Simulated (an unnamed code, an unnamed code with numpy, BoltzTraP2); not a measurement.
# Cu2O (Cuprite): gap and masses at several levels of theory

Aim: how much do the gap and the masses of Cu2O (Cuprite) depend on the level of theory, and what does each level cost?

Program: the unnamed code. Level of theory: DFT PBEsol, scalar-relativistic, plane waves, PAW, in the first sound run; inputs show where later runs differ. Results are calculated unless marked as measured.

**Measured values to reproduce.**

For Cu2O, cuprite (earlier experiment), “Magneto-absorption spectra of hydrogen-like yellow exciton series in cuprous oxide: excitons in strong magnetic fields” (2018, pmc:5959916) quotes earlier work: effective mass (electron, lowest conduction band, in m0) 0.99 m0 [Literature cyclotron resonance value; may include polaronic enhancement].

Report form: the programs' logs are mostly left out.

The database entry behind the starting cell differs from later determinations by our own check (0.1 to 0.3 % short, probably kX units), so it need not match the best structure at ambient conditions.

## 1. Set-up

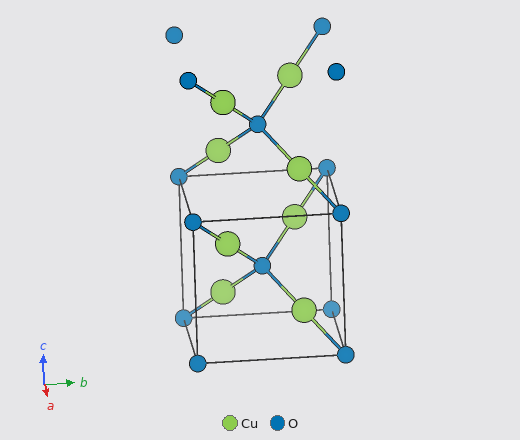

The starting structure, seen slightly off an axis (copper green, oxygen blue). 1×1×2 cells are drawn. Bonds to atoms that aren't drawn are left out. Some periodic images of atoms are drawn too.

## 2. The cell as tabulated

The cell keeps its given size, so that the results do not carry the functional's error in volume. Symmetry or small forces leave the ions in place.

File input.yaml:

```yaml
crystal:
  lattice:
    - [4.26, 0.0, 0.0]
    - [0.0, 4.26, 0.0]
    - [0.0, 0.0, 4.26]
  atoms:
    - { symbol: Cu, position: [0.25, 0.25, 0.25] }
    - { symbol: Cu, position: [0.25, 0.75, 0.75] }
    - { symbol: Cu, position: [0.75, 0.75, 0.25] }
    - { symbol: Cu, position: [0.75, 0.25, 0.75] }
    - { symbol: O, position: [0.0, 0.0, 0.0] }
    - { symbol: O, position: [0.5, 0.5, 0.5] }
kpoints:
  mp_grid: { grid: [8, 8, 8] }
hamiltonian:
  xc: pbesol
scf:
  occupations: { method: gaussian, width: 0.02 }
output:
  forces: true
  stress: true
  eigenvalues: true
  populations: true
```

Started as:

```bash
> dft run input.yaml --threads 4 --pin off --max-ram 16384MiB --backend cpu --events-out ev --progress --plain --runs-dir out
```

Elapsed: 2.3 s, on 4 threads of Arm Neoverse V2, shared host; peak memory 0.45 GiB; 8.6 s of CPU time.

Numbers from this step:

| Quantity | Value |
| --- | --- |
| free energy | -27473.9244 eV |
| pressure | -3.272 GPa |
| energy per atom | -4578.9874 eV |
| volume per atom | 12.88 Å³ |
| VBM k | 0, 0, 0 |
| CBM k | 0, 0, 0 |
| gap on the ground-state mesh | 0.4982 eV |
| direct gap on the ground-state mesh | 0.4982 eV |

At this level the gap is 0.50 eV on the k-mesh of the self-consistent run, which can miss the band edges.

## 3. Effective masses

The curvature is taken from levels at small steps around each extremum, in 13 directions and at two step lengths.

input.yaml, the sections that differ from step 2:

```yaml
scf:
  occupations: { method: gaussian, width: 0.01 }
  n_extra_bands: 12
output:
  eigenvalues: true
  eigenstates:
    kpoints:
      - [0.0, 0.0, 0.0]
      - [0.005424, 0.0, 0.0]
      - [0.0, 0.005424, 0.0]
      - [0.0, 0.0, 0.005424]
      - [0.003835348, 0.003835348, 0.0]
      - [0.003835348, -0.003835348, 0.0]
      - [0.003835348, 0.0, 0.003835348]
      - [0.003835348, 0.0, -0.003835348]
      [... 151 more points cut here ...]
checkpoint:
  read: start.run
  write: ck
  compress: false
  write_wavefunctions: false
  write_every: 100000
# crystal, kpoints, hamiltonian: as in step 2
```

Wall time 7.3 s (4 threads); peak memory 0.57 GiB.

Numbers from this step:

```
gap                             : 0.4982 eV
least direct gap at the extrema : 0.4982 eV
```

Principal masses from central differences at 0.008 and 0.03 1/Å; none where several bands meet, where no mass tensor could be fitted or where the gap at the point is too small for a parabola. Band extrema:

```csv
band,point,k1,k2,k3,valleys in the zone,degeneracy,E - E_VBM (eV),direct gap there (eV),m1 (m_e),m2 (m_e),m3 (m_e),DOS mass of one valley (m_e),conductivity mass (m_e),non-parabolicity (1/eV)
conduction,Γ,0,0,0,1,1,0.4982,0.4982,0.94,0.94,0.94,0.94,0.94,-
valence,Γ,0,0,0,1,3,0,0.4982,-,-,-,-,-,-
valence,R,-0.5,-0.5,-0.5,1,3,-0.5668,2.936,-,-,-,-,-,-
```

The refined gap is 0.498 eV, within a few meV of the value on the ground-state mesh. The valence top is threefold here, which spin–orbit coupling would split.

## 4. Self-consistent run, PBE with spin–orbit coupling

This step: DFT PBE, spin-orbit coupling, plane waves, PAW (unnamed code).

input.yaml, the sections that differ from step 3:

```yaml
hamiltonian:
  xc: pbe
  pseudopotentials: { kind: paw_fr }
scf:
  occupations: { method: gaussian, width: 0.01 }
output:
  forces: true
  stress: true
  eigenvalues: true
  populations: true
magnetization:
  noncollinear: true
  spin_orbit: true
# crystal, kpoints: as in step 3
# checkpoint: removed
```

Run time: 19 s. Hardware: 4 threads; peak memory 1 GiB; 76 s of CPU time.

Numbers from this step:

| Item | Value |
| --- | --- |
| free energy | -27634.4412 eV |
| pressure | 3.197 GPa |
| energy per atom | -4605.7402 eV |
| gap on the ground-state mesh | 0.4487 eV |
| direct gap on the ground-state mesh | 0.4487 eV |

For the gap on the ground-state mesh, step 2 gave 0.498 eV; this run, with PBE spin-orbit and smearing width 0.01 eV, gives 0.449 eV.

## 5. Curvature at the band edges, PBE with spin–orbit coupling

input.yaml, the sections that differ from step 4:

```yaml
scf:
  occupations: { method: gaussian, width: 0.01 }
  n_extra_bands: 24
output:
  eigenvalues: true
  eigenstates:
    kpoints:
      - [0.0, 0.0, 0.0]
      - [0.005424, 0.0, 0.0]
      - [0.0, 0.005424, 0.0]
      - [0.0, 0.0, 0.005424]
      - [0.003835348, 0.003835348, 0.0]
      - [0.003835348, -0.003835348, 0.0]
      - [0.003835348, 0.0, 0.003835348]
      - [0.003835348, 0.0, -0.003835348]
      [... 151 more points cut here ...]
checkpoint:
  read: start.run
  write: ck
  compress: false
  write_wavefunctions: false
  write_every: 100000
# crystal, kpoints, hamiltonian, magnetization: as in step 4
```

Wall time 1.9 min (4 threads); peak memory 1.6 GiB; 7.5 min of CPU time.

Numbers from this step:

* gap: 0.4487 eV
* valence splittings: 0.1289, 0.1289 eV below the top, at the valence-band maximum
* split-off energy at Γ: -0.1289 eV
* least direct gap at the extrema: 0.4487 eV

Principal masses from central differences at 0.008 and 0.03 1/Å; none where several bands meet, where no mass tensor could be fitted or where the gap at the point is too small for a parabola. Band extrema:

```csv
band,point,k1,k2,k3,valleys in the zone,degeneracy,E - E_VBM (eV),direct gap there (eV),m1 (m_e),m2 (m_e),m3 (m_e),DOS mass of one valley (m_e),conductivity mass (m_e),non-parabolicity (1/eV)
conduction,Γ,0,0,0,1,2,0.4487,0.4487,0.95,0.95,0.95,0.95,0.95,-
valence,Γ,0,0,0,1,2,0,0.4487,0.357,0.357,0.357,0.357,0.357,-
valence,R,-0.5,-0.5,-0.5,1,2,-0.5699,2.842,1.19,1.19,1.19,1.19,1.19,-
```

The gap goes from 0.50 eV at the first level to 0.45 eV.

## 6. Self-consistent run, BLYP

This step: DFT BLYP, scalar-relativistic, plane waves, PAW (unnamed code).

input.yaml, the sections that differ from step 5:

```yaml
hamiltonian:
  xc: blyp
scf:
  occupations: { method: gaussian, width: 0.01 }
output:
  forces: true
  stress: true
  eigenvalues: true
  populations: true
# crystal, kpoints: as in step 5
# magnetization: removed
# checkpoint: removed
```

It took 2.4 s on 4 threads; peak memory 0.45 GiB.

This step gave:

- free energy: -27673.6935 eV
- pressure: 8.508 GPa
- energy per atom: -4612.2823 eV
- gap on the ground-state mesh: 0.6624 eV
- direct gap on the ground-state mesh: 0.6624 eV

Against step 2 (now BLYP and smearing width 0.01 eV), the gap on the ground-state mesh goes from 0.498 to 0.662 eV.

## 7. Effective masses, BLYP

The geometry of step 3 again, with the functional changed.

input.yaml, the sections that differ from step 6:

```yaml
scf:
  occupations: { method: gaussian, width: 0.01 }
  n_extra_bands: 12
output:
  eigenvalues: true
  eigenstates:
    kpoints:
      - [0.0, 0.0, 0.0]
      - [0.005424, 0.0, 0.0]
      - [0.0, 0.005424, 0.0]
      - [0.0, 0.0, 0.005424]
      - [0.003835348, 0.003835348, 0.0]
      - [0.003835348, -0.003835348, 0.0]
      - [0.003835348, 0.0, 0.003835348]
      - [0.003835348, 0.0, -0.003835348]
      [... 151 more points cut here ...]
checkpoint:
  read: start.run
  write: ck
  compress: false
  write_wavefunctions: false
  write_every: 100000
# crystal, kpoints, hamiltonian: as in step 6
```

Total energies of two functionals don't compare.

Run time: 7.1 s. Hardware: 4 threads; peak memory 0.58 GiB; 27 s of CPU time.

Numbers from this step:

```yaml
gap: 0.6624 eV
least_direct_gap_at_the_extrema: 0.6624 eV
```

Principal masses from central differences at 0.008 and 0.03 1/Å; none where several bands meet, where no mass tensor could be fitted or where the gap at the point is too small for a parabola. Band extrema:

```csv
band,point,k1,k2,k3,valleys in the zone,degeneracy,E - E_VBM (eV),direct gap there (eV),m1 (m_e),m2 (m_e),m3 (m_e),DOS mass of one valley (m_e),conductivity mass (m_e),non-parabolicity (1/eV)
conduction,Γ,0,0,0,1,1,0.6624,0.6624,0.94,0.94,0.94,0.94,0.94,-
valence,Γ,0,0,0,1,3,0,0.6624,-,-,-,-,-,-
valence,R,-0.5,-0.5,-0.5,1,3,-0.5737,3.204,-,-,-,-,-,-
```

The gap goes from 0.50 eV at the first level to 0.66 eV.

## 8. Ground state, r2SCAN

The same cell under r2SCAN, with the cutoff that its files recommend.

This step: DFT r2SCAN, scalar-relativistic, plane waves, PAW (unnamed code).

input.yaml, the sections that differ from step 7:

```yaml
hamiltonian:
  xc: r2scan
scf:
  occupations: { method: gaussian, width: 0.01 }
output:
  forces: true
  stress: true
  eigenvalues: true
  populations: true
  write_density: true
  write_potential: true
  elf: true
  volumetric_format: npy
# crystal, kpoints: as in step 7
# checkpoint: removed
```

Run time: 5 s. Hardware: 4 threads; peak memory 0.6 GiB.

This step gave:

```
free energy                         : -27659.8388 eV
pressure                            : -1.251 GPa
energy per atom                     : -4609.9731 eV
gap on the ground-state mesh        : 0.7709 eV
direct gap on the ground-state mesh : 0.7709 eV
```

For the gap on the ground-state mesh, step 6 gave 0.662 eV; this run, with r2SCAN and cutoff 500 eV, gives 0.771 eV.

## 9. Curvature at the band edges, r2SCAN

Against step 7, at the same geometry, the functional and the cutoff change.

input.yaml, the sections that differ from step 8:

```yaml
scf:
  occupations: { method: gaussian, width: 0.01 }
  n_extra_bands: 12
output:
  eigenvalues: true
  eigenstates:
    kpoints:
      - [0.0, 0.0, 0.0]
      - [0.005424, 0.0, 0.0]
      - [0.0, 0.005424, 0.0]
      - [0.0, 0.0, 0.005424]
      - [0.003835348, 0.003835348, 0.0]
      - [0.003835348, -0.003835348, 0.0]
      - [0.003835348, 0.0, 0.003835348]
      - [0.003835348, 0.0, -0.003835348]
      [... 151 more points cut here ...]
checkpoint:
  read: start.run
  write: ck
  compress: false
  write_wavefunctions: false
  write_every: 100000
# crystal, kpoints, hamiltonian: as in step 8
```

The cutoff isn't typed and follows the default for these files.

Wall time 12 s (4 threads); peak memory 0.74 GiB; 49 s of CPU time.

Numbers from this step:

- gap: 0.7709 eV
- least direct gap at the extrema: 0.7709 eV

Principal masses from central differences at 0.008 and 0.03 1/Å; none where several bands meet, where no mass tensor could be fitted or where the gap at the point is too small for a parabola. Band extrema:

```csv
band,point,k1,k2,k3,valleys in the zone,degeneracy,E - E_VBM (eV),direct gap there (eV),m1 (m_e),m2 (m_e),m3 (m_e),DOS mass of one valley (m_e),conductivity mass (m_e),non-parabolicity (1/eV)
conduction,Γ,0,0,0,1,1,0.7709,0.7709,0.931,0.931,0.931,0.931,0.931,-
valence,Γ,0,0,0,1,3,0,0.7709,-,-,-,-,-,-
valence,R,-0.5,-0.5,-0.5,1,3,-0.597,3.311,-,-,-,-,-,-
```

The gap goes from 0.50 eV at the first level to 0.77 eV.

## 10. Self-consistent run, PBE

The same cell under PBE, so that only the level of theory changes.

This step: DFT PBE, scalar-relativistic, plane waves, PAW (unnamed code).

input.yaml, the sections that differ from step 9:

```yaml
hamiltonian:
  xc: pbe
scf:
  occupations: { method: gaussian, width: 0.01 }
output:
  forces: true
  stress: true
  eigenvalues: true
  populations: true
# crystal, kpoints: as in step 9
# checkpoint: removed
```

Run time: 2.2 s. Hardware: 4 threads; peak memory 0.45 GiB; 8.2 s of CPU time.

Numbers from this step:

```
free energy                         : -27632.9712 eV
pressure                            : 3.197 GPa
energy per atom                     : -4605.4952 eV
gap on the ground-state mesh        : 0.5339 eV
direct gap on the ground-state mesh : 0.5339 eV
```

Against step 6 (now PBE), the gap on the ground-state mesh goes from 0.662 to 0.534 eV and the pressure goes from 8.51 GPa to 3.20 GPa.

## 11. Curvature at the band edges, PBE

The geometry of step 9 again, with the functional and the cutoff changed.

input.yaml, the sections that differ from step 10:

```yaml
scf:
  occupations: { method: gaussian, width: 0.01 }
  n_extra_bands: 12
output:
  eigenvalues: true
  eigenstates:
    kpoints:
      - [0.0, 0.0, 0.0]
      - [0.005424, 0.0, 0.0]
      - [0.0, 0.005424, 0.0]
      - [0.0, 0.0, 0.005424]
      - [0.003835348, 0.003835348, 0.0]
      - [0.003835348, -0.003835348, 0.0]
      - [0.003835348, 0.0, 0.003835348]
      - [0.003835348, 0.0, -0.003835348]
      [... 151 more points cut here ...]
checkpoint:
  read: start.run
  write: ck
  compress: false
  write_wavefunctions: false
  write_every: 100000
# crystal, kpoints, hamiltonian: as in step 10
```

It took 6.9 s on 4 threads; peak memory 0.57 GiB; 27 s of CPU time.

This step gave:

- gap: 0.5339 eV
- least direct gap at the extrema: 0.5339 eV

Principal masses from central differences at 0.008 and 0.03 1/Å; none where several bands meet, where no mass tensor could be fitted or where the gap at the point is too small for a parabola. Band extrema:

```csv
band,point,k1,k2,k3,valleys in the zone,degeneracy,E - E_VBM (eV),direct gap there (eV),m1 (m_e),m2 (m_e),m3 (m_e),DOS mass of one valley (m_e),conductivity mass (m_e),non-parabolicity (1/eV)
conduction,Γ,0,0,0,1,1,0.5339,0.5339,0.942,0.942,0.942,0.942,0.942,-
valence,Γ,0,0,0,1,3,0,0.5339,-,-,-,-,-,-
valence,R,-0.5,-0.5,-0.5,1,3,-0.5685,2.993,-,-,-,-,-,-
```

The gap goes from 0.50 eV at the first level to 0.53 eV.

## 12. Ground state, LDA

The same cell under LDA, so that only the level of theory changes.

This step: DFT LDA, scalar-relativistic, plane waves, PAW (unnamed code).

input.yaml, the sections that differ from step 11:

```yaml
hamiltonian:
  xc: lda
scf:
  occupations: { method: gaussian, width: 0.01 }
output:
  forces: true
  stress: true
  eigenvalues: true
  populations: true
# crystal, kpoints: as in step 11
# checkpoint: removed
```

It took 2.2 s on 4 threads; peak memory 0.44 GiB.

Numbers from this step:

* free energy: -27330.4726 eV
* pressure: -8.410 GPa
* energy per atom: -4555.0788 eV
* gap on the ground-state mesh: 0.5376 eV
* direct gap on the ground-state mesh: 0.5376 eV

Against step 10 (now LDA), the gap on the ground-state mesh goes from 0.534 to 0.538 eV.

## 13. Curvature at the band edges, LDA

The geometry of step 11 again, with the functional changed.

input.yaml, the sections that differ from step 12:

```yaml
scf:
  occupations: { method: gaussian, width: 0.01 }
  n_extra_bands: 12
output:
  eigenvalues: true
  eigenstates:
    kpoints:
      - [0.0, 0.0, 0.0]
      - [0.005424, 0.0, 0.0]
      - [0.0, 0.005424, 0.0]
      - [0.0, 0.0, 0.005424]
      - [0.003835348, 0.003835348, 0.0]
      - [0.003835348, -0.003835348, 0.0]
      - [0.003835348, 0.0, 0.003835348]
      - [0.003835348, 0.0, -0.003835348]
      [... 151 more points cut here ...]
checkpoint:
  read: start.run
  write: ck
  compress: false
  write_wavefunctions: false
  write_every: 100000
# crystal, kpoints, hamiltonian: as in step 12
```

Elapsed: 7 s, on 4 threads; peak memory 0.57 GiB; 27 s of CPU time.

Numbers from this step:

- gap: 0.5376 eV
- least direct gap at the extrema: 0.5376 eV

Principal masses from central differences at 0.008 and 0.03 1/Å; none where several bands meet, where no mass tensor could be fitted or where the gap at the point is too small for a parabola. Band extrema:

```csv
band,point,k1,k2,k3,valleys in the zone,degeneracy,E - E_VBM (eV),direct gap there (eV),m1 (m_e),m2 (m_e),m3 (m_e),DOS mass of one valley (m_e),conductivity mass (m_e),non-parabolicity (1/eV)
conduction,Γ,0,0,0,1,1,0.5376,0.5376,0.936,0.936,0.936,0.936,0.936,-
valence,Γ,0,0,0,1,3,0,0.5376,-,-,-,-,-,-
valence,R,-0.5,-0.5,-0.5,1,3,-0.566,2.986,-,-,-,-,-,-
```

The gap goes from 0.50 eV at the first level to 0.54 eV.

## 14. The levels side by side

This step: a comparison of the levels above (unnamed code with numpy post-processing).

Conductivity masses. Electrons: from the curvature at the edge. Holes: thermal values at 300 K, over all valleys and branches. CPU times add up the ground-state, band and mass runs of each level on shared hosts; where the first level's ground state is a relaxation, they do not compare like with like.

```csv
level,gap (eV),VBM,CBM,electron conductivity mass (mₑ),hole conductivity mass (mₑ),CPU (s)
"PBEsol, PAW",0.498,Γ,Γ,0.94,1.56,58
"PBE, spin-orbit coupling, PAW",0.449,Γ,Γ,0.95,1.45,794
"BLYP, PAW",0.662,Γ,Γ,0.94,1.64,57
"r2SCAN, PAW",0.771,Γ,Γ,0.931,1.67,97
"PBE, PAW",0.534,Γ,Γ,0.942,1.59,55
"LDA, PAW",0.538,Γ,Γ,0.936,1.57,55
```

## 15. Results

```yaml
pbesol_paw: gap 0.50 eV, Γ to Γ, electron conductivity mass 0.94 mₑ
pbe_spin_orbit_coupling_paw: gap 0.45 eV, Γ to Γ, electron conductivity mass 0.95 mₑ
blyp_paw: gap 0.66 eV, Γ to Γ, electron conductivity mass 0.94 mₑ
r2scan_paw: gap 0.77 eV, Γ to Γ, electron conductivity mass 0.931 mₑ
pbe_paw: gap 0.53 eV, Γ to Γ, electron conductivity mass 0.942 mₑ
lda_paw: gap 0.54 eV, Γ to Γ, electron conductivity mass 0.936 mₑ
```

What this shows: The electron mass moves less than the gap (0.93 to 0.95 mₑ), so the choice among these levels matters little for it. At the common cell the levels leave pressures from -8.4 to 8.5 GPa; each relaxed on its own would give another gap. Spin–orbit coupling changes the gap by -0.09 eV. Every level here is semilocal, and such functionals tend to give gaps that are too small, so their spread is no measure of the error. All levels share one cell, so the differences come from the level of theory, with the cutoffs and files that go with it.

Comparison with the measured values:

| quantity | measured | PBEsol |
| --- | --- | --- |
| effective mass (band mass at the minimum) (m_e) | 0.99 | 0.94 (-5.1 %) |

Measured values from pmc:5959916 (2018).

How well it matches: The effective mass is off by -5.1 %: good agreement. No cell relaxation is part of this session.

[Launcher and loader lines and one remark on files are left out of these logs.]

[Logs are printed without paths, hosts, clocks, repeated set-up lines and the standing remarks that a program may print on its own settings, such as how far it seeks lower states.]

[Hosts, paths, dates, database ids (printed as entryN), source tags and the programs' standing remarks are cut or masked in the printed files.]
